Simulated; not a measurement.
**PtSe2 (Sudovikovite): the dielectric function from several functionals**

Aim: the dielectric function of PtSe2 (Sudovikovite) in the independent-particle picture, and how it depends on the functional. Plan: optics with PBE on 6×6×4; optics with r2SCAN on 6×6×4.

The COD entry's cell or inner coordinates are ideal or old and differ from later refinements, so a difference from it is no clean test against experiment.

Method: plane waves, PAW; no local fields, no excitons.

2 further runs of the same task are left out: 2 that didn't finish. Runs told in other sessions of the task aren't counted.

**1. The structure to begin with**

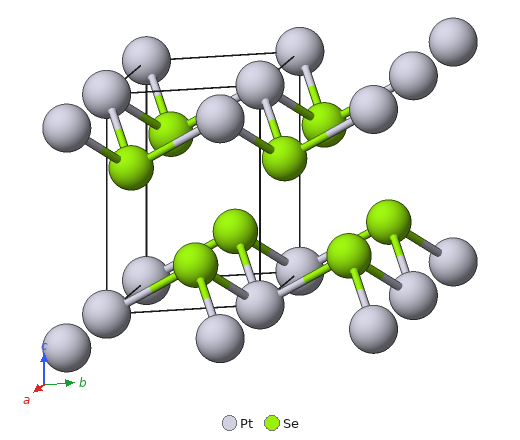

Start, viewed slightly off an axis; platinum light grey, selenium green. 2×2×1 cells are drawn. Atoms on the faces are drawn again on the opposite ones.

Structure file:

```xyz
3
Lattice="3.7287 0.0000 0.0000 -1.8643 3.2291 0.0000 0.0000 0.0000 5.2770" Properties=species:S:1:pos:R:3 pbc="T T T"
Pt    0.0000    0.0000    0.0000
Se    0.0000    2.1527    1.2993
Se    1.8643    1.0764    3.9777
```

Cell and atoms come from an earlier r2SCAN+rVV10 relaxation. No run includes spin-orbit coupling, which matters for Pt.

**2. Optics, PBE**

Input file input.yaml:

```yaml
crystal:
  lattice:
    - [3.728659965, 0.0, 0.0]
    - [-1.8643299825, 3.2291142518, 0.0]
    - [0.0, 0.0, 5.2770333951]
  atoms:
    - { symbol: Pt, position: [0.0, 0.0, 0.0] }
    - { symbol: Se, position: [0.3333333333, 0.6666666667, 0.2462223074] }
    - { symbol: Se, position: [0.6666666667, 0.3333333333, 0.7537776926] }
kpoints:
  mp_grid: { grid: [6, 6, 4] }
hamiltonian:
  xc: pbe
scf:
  occupations: { method: fermi_dirac, width: 0.02 }
output:
  optics:
    e_range: [0, 12]
    de: 0.05
    sigma: 0.1
    bands: { spectra_wanted_up_to: 12 }
```

Started as:

```console
> dft run input.yaml --threads 4 --pin off --max-ram 3686MiB --backend cpu --events-out ev --progress --plain --runs-dir out
```

Log:

```text
Warning: RAYON_NUM_THREADS=4 ignored (pool sized by the plan → 4); use --threads N
Engine: dft, aarch64-unknown-linux-gnu
Pseudopotentials: kind: paw
Pseudopotential: Pt, paw, valence charge 18, recommended cutoff 420 eV (normal), Pt.paw
Pseudopotential: Se, paw, valence charge 16, recommended cutoff 420 eV (normal), Se.paw
Functional definition: PBE
  parameter kappa = 0.804
  parameter beta = 0.06672455060314922
  exchange = pbe_x(kappa = kappa, mu = beta*pi^2/3)
  correlation = pbe_c(beta = beta)
Crystal: 3 atoms, lattice volume = 63.537 Å³
Basis set: ecut = 420 eV, 1241 PW (Γ)
Bands: 30, of which v1, the nominal top of the filled ones, is band 25 counted from 1 (24 counted from 0)
Symmetry: 12 space group operations
Space group: P-3m1 (ITA 164), of the structure as read, at distance tolerance 4.0e-5 Å
k-points: 24 of 144
Non-local potential: Pt, projectors of the file, l = 0: 3, l = 1: 2, l = 2: 2, l = 3: 1
Non-local potential: Se, projectors of the file, l = 0: 2, l = 1: 2, l = 2: 3, l = 3: 1
PAW form: soft (Blöchl's): semilocal exchange-correlation on the pseudo side does not see the compensation charge
PAW one-centre angular grid: Pt, 590 points (default); XC on 64 Gauss nodes
PAW one-centre angular grid: Se, 590 points (default); XC on 64 Gauss nodes
Initial density: superposition of atomic densities (neutral atoms: chi_scale 0, normalization atom), corrected by the library's trained network
Initial wavefunctions: pseudopotential atomic-orbital guess
Functional: x = pbe(κ = 0.804, μ = 0.2195149727645171), c = pbe(β = 0.06672455060314922)
SCF iter   1: F=—  HF=-23462.313348 eV  |F-HF|=—  |Δ(HF+E_count)|=         —  Δρ=3.03e-3  dr2=4.24e-3  ethr=1.77e-3  ⟨swp⟩=6.2  Hψ=2828  notcnv=0
preconditioner: auto → LDOS  [insulator: Δε(μ)=0.217 eV  Ē_g=10.002 eV  σ=0.020 eV  W_gap=0.77  n_scr=22 (ndim 8)  ℏωp=21.9 eV  f_vac=0.051  D(μ)=0.55/eV (n_scr^D=2)  ε∞_Penn≈5.8  β→1.0]
SCF iter   2: F=—  HF=-23462.315408 eV  |F-HF|=—  |Δ(HF+E_count)|=   2.06e-3  Δρ=1.51e-3  dr2=2.20e-3  ethr=8.48e-6  ⟨swp⟩=2.0  Hψ=1277  notcnv=0  defer=19
SCF iter   3: F=—  HF=-23462.315000 eV  |F-HF|=—  |Δ(HF+E_count)|=   4.08e-4  Δρ=3.23e-4  dr2=7.59e-5  ethr=4.40e-6  ⟨swp⟩=2.0  Hψ=1012  notcnv=0  defer=19
SCF iter   4: F=—  HF=-23462.314999 eV  |F-HF|=—  |Δ(HF+E_count)|=   1.21e-6  Δρ=3.88e-5  dr2=8.59e-7  ethr=1.52e-7  ⟨swp⟩=2.2  Hψ=1029  notcnv=0  defer=19
SCF iter   5: F=—  HF=-23462.314994 eV  |F-HF|=—  |Δ(HF+E_count)|=   4.80e-6  Δρ=1.14e-5  dr2=1.48e-7  ethr=1.72e-9  ⟨swp⟩=2.0  Hψ=990  notcnv=0  defer=19
SCF iter   6: F=—  HF=-23462.314994 eV  |F-HF|=—  |Δ(HF+E_count)|=  3.57e-10  Δρ=3.58e-6  dr2=7.11e-9  ethr=2.96e-10  ⟨swp⟩=2.0  Hψ=928  notcnv=0  defer=19
SCF iter   7: F=—  HF=-23462.314994 eV  |F-HF|=—  |Δ(HF+E_count)|=   8.73e-9  Δρ=9.52e-7  dr2=5.18e-10  ethr=1.42e-11  ⟨swp⟩=2.0  Hψ=965  notcnv=0  defer=19
SCF iter   8: F=—  HF=-23462.314994 eV  |F-HF|=—  |Δ(HF+E_count)|=   1.04e-9  Δρ=1.48e-7  dr2=1.37e-11  ethr=1.04e-12  ⟨swp⟩=2.0  Hψ=967  notcnv=0  defer=19
SCF iter   9: F=-23462.314994 eV  HF=-23462.314994 eV  |F-HF|=3.64e-12  |Δ(HF+E_count)|=  1.82e-11  Δρ=3.75e-8  dr2=6.77e-13  ethr=1.00e-12  ⟨swp⟩=5.6  Hψ=2073  notcnv=0
SCF 1 converged in 9 iterations: F = -23462.314994 eV  dr2 = 6.77e-13
NSCF: frozen V_eff on 24 k-points
Optics k sum: 0 of 24 k-points
[...]
output.optics: what the bands over the 47 summed would add to eps1, eps2 and the energy-loss function is held between a lower and an upper bound (6 Lanczos steps). eps1, eps2 and their loss function (loss_summed_bands) are given on every row as the summed bands alone make them. Along an axis, on a row where the two bounds hold the loss function to about 1 % of the greater of itself and 0.5 % of |1/eps|, its cell (loss_completed) is given, with the completed eps1 and eps2 that it is formed of (a cell that is left empty reads nan in the table and null in the record). The two bounds hold it so along every axis on all 240 rows up to 12.000 eV. The run works to bound the rows up to 12.000 eV and no higher ones: a peak of the loss function over that energy may be left empty with no warning. To have the run work for it, set output.optics.bands.spectra_wanted_up_to to a higher energy. perfect_screening_sum, loss_f_sum_n_eff and, beside carriers, perfect_screening_limit are those of loss_summed_bands: over the bounded function the two sums would run over rows that are not all bounded, and lack what the bands left out lay past the top of the energy grid. Bounded is said of the bands left out alone, which are those that the basis at basis.ecutwfc holds: it says nothing of that cutoff, of the k-point mesh, of what the sum inside its cells errs by (eps2_relative_error), of the factors of all_electron_strengths, nor of how far the SCF is converged. The bands left out are taken at the k-points, and what their mean over the points' cells stands off that by is in neither bound: the run's estimate of it, which the test of a row counts in, is 0.05 % of |eps| at the most among the values given; where the mean stood off by over 0.5 % the points' spread read 0.1 to 3 times that
SCF converged after 9 iterations
Free energy (F): -23462.314994 eV
Harris-Foulkes:  -23462.314994 eV  (|F-HF|=3.64e-12)
Internal energy: -23462.314277 eV  (E = F + TS)
E sigma→0 (E₀):  -23462.314636 eV
Entropy (-TS):   -0.000717 eV (-0.239 meV/atom)
Fermi energy:    12.504305 eV
--- Per-component energies (eV) ---
  E_band       = -994.509957
  E_kinetic    = 874.469138
  E_local      = -7041.580026  (includes V_loc(G=0)·N_el)
  E_nonlocal   = -990.557471
  E_hartree    = 3258.065246
  E_xc         = -470.532447
  E_vxc        = -499.698018  (∫ρ·V_xc dr)
  E_paw        = -13277.870544  (= ΣΔE_a)
  E_vpaw       = 146.726922  (= ΣTr[D̂ρ^β])
  E_aug_tail   = -0.000945  (compensation charges beyond the density's cutoff)
  E_ewald      = -5814.307228
  E_smearing   = -0.000717  (= −TS)
  E_closure    = 0.000000  (closes the sum)
  Σ components = -23462.314994   (vs F -23462.314994, Δ=0.00e0)
--- Band table (eV; the first three rows and the last of 24) ---
  k-point 0: bands = ["-86.9808", "-41.2164", "-41.2164", "-41.1491", "-35.9904", "-35.9904", "-35.9885", "-35.9885", "-35.9731", "-35.9731", "-35.9693", "-35.9693", "-35.9639", "-35.9635", "-2.9330", "-0.4584", "5.5239", "6.2517", "6.2517", "8.5799", "8.5799", "9.8966", "11.4752", "11.4752", "12.6740", "14.0156", "14.0156", "16.3411", "16.5097", "19.8763"]
  k-point 1: bands = ["-86.9808", "-41.2164", "-41.2164", "-41.1491", "-35.9903", "-35.9903", "-35.9885", "-35.9885", "-35.9728", "-35.9728", "-35.9697", "-35.9697", "-35.9639", "-35.9635", "-2.7500", "-0.8528", "6.1752", "6.2704", "6.2704", "8.5697", "8.5697", "9.8448", "11.2968", "11.2968", "11.5850", "14.3386", "14.3386", "16.7103", "17.6233", "19.6938"]
  k-point 2: bands = ["-86.9808", "-41.2164", "-41.2164", "-41.1491", "-35.9903", "-35.9903", "-35.9886", "-35.9886", "-35.9723", "-35.9723", "-35.9702", "-35.9702", "-35.9639", "-35.9635", "-2.4790", "-1.3100", "6.2893", "6.2893", "7.0078", "8.5602", "8.5602", "9.6136", "10.6919", "11.1404", "11.1404", "14.6651", "14.6651", "17.2525", "18.5808", "19.4505"]
  k-point 23: bands = ["-86.9806", "-41.2235", "-41.2235", "-41.1484", "-35.9898", "-35.9895", "-35.9895", "-35.9884", "-35.9724", "-35.9711", "-35.9711", "-35.9708", "-35.9633", "-35.9633", "-1.0343", "-1.0343", "6.2822", "6.2822", "6.3102", "8.0342", "8.0342", "8.5193", "8.9154", "10.0838", "10.0838", "14.2609", "14.2609", "18.7926", "19.5026", "19.5026"]
```

It took 79 s on 4 threads of Arm Neoverse V1, shared host; peak memory 0.84 GiB.

From the head of optics.tsv:

```
# eps2_relative_error = 0.0013
# drude_weight_relative_error = 0.0392
# drude_damping_ev = 0e0
# drude_plasma_energy_squared_ev2(xx yy zz xy xz yz) = 1.524298 1.524298 2.111467 0.000000 0.000000 0.000000
# drude_plasma_energy_ev(xx yy zz) = 1.234625 1.234625 1.453089
# f_sum_n_eff(xx yy zz) = 22.453151 22.453151 22.285474 of n_electrons = 50.000000
# n_bands = 47
# n_bands_set_by = photon_energy
# valid_up_to_ev = 21.199274
```

The dielectric function from optics.tsv (yy equals xx), one row in 6 (narrow peaks fall between the rows):

```
E (eV)  ε₂ xx  ε₂ zz    ε₁ xx    ε₁ zz
  0.05   0.39   0.55  -577.12  -815.66
  0.35   0.70   6.00    22.14    14.35
  0.65   4.33  10.44    37.28    24.30
  0.95  21.68  22.59    46.43    27.47
  1.25  39.81  26.68    31.68     8.96
  1.55  33.72  14.71     7.43     2.85
  1.85  25.48  10.53     7.92     6.23
  2.15  24.81  11.26     6.16    10.29
  2.45  24.39  16.66     2.41     8.94
  2.75  23.42  17.38    -2.72     2.38
  3.05  16.91  12.66    -7.19    -2.91
  3.35  11.15   7.70    -6.75    -2.22
  3.65   8.25   5.77    -4.44    -0.09
  3.95   6.24   4.33    -3.32     0.62
  4.25   5.58   2.69    -1.91     2.73
  4.55   4.25   3.12     0.18     6.92
  4.85   5.55  10.14     1.49     7.97
  5.15   5.28  10.33     1.24     1.47
  5.45   5.95   8.46     2.88     1.14
  5.75   7.42   8.62     2.13     0.58
  6.05   7.50   7.80     1.29    -1.56
  6.35   7.74   5.50     1.13    -1.56
  6.65   8.87   4.41    -0.56    -0.69
  6.95   7.24   4.57    -1.89     0.22
  7.25   7.02   4.64    -2.49    -0.02
  7.55   4.31   4.43    -3.02    -0.36
  7.85   4.01   4.19    -1.90    -0.59
  8.15   3.87   2.87    -1.70    -0.56
  8.45   3.43   2.58    -1.90     0.19
  8.75   2.53   2.69    -1.19     1.18
  9.05   2.35   3.16    -0.66     1.17
  9.35   2.27   3.54    -0.12     1.30
  9.65   2.52   3.58     0.52     0.85
  9.95   3.07   3.51     0.73     1.00
 10.25   3.29   3.42     0.42     1.32
 10.55   3.35   4.11     0.43     1.51
 10.85   3.65   5.25     0.65     1.12
 11.15   4.15   5.16     0.06    -0.44
 11.45   3.98   4.03    -0.54    -1.33
 11.75   3.92   3.25    -0.48    -0.85
```

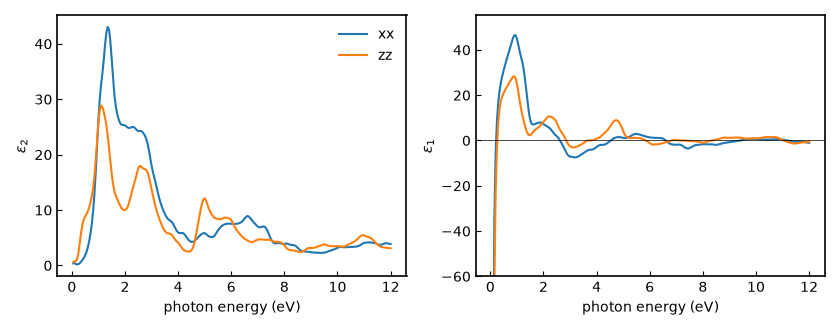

ε₂ and ε₁ against photon energy, from the bands summed. The free carriers drive ε₁ far below the frame at low energy.

Tallest peaks of ε₂ (mean of the periodic axes): 36.5 at 1.35 eV, 22.2 at 2.55 eV, 7.9 at 5.00 eV.

[end of part 1 of 2]
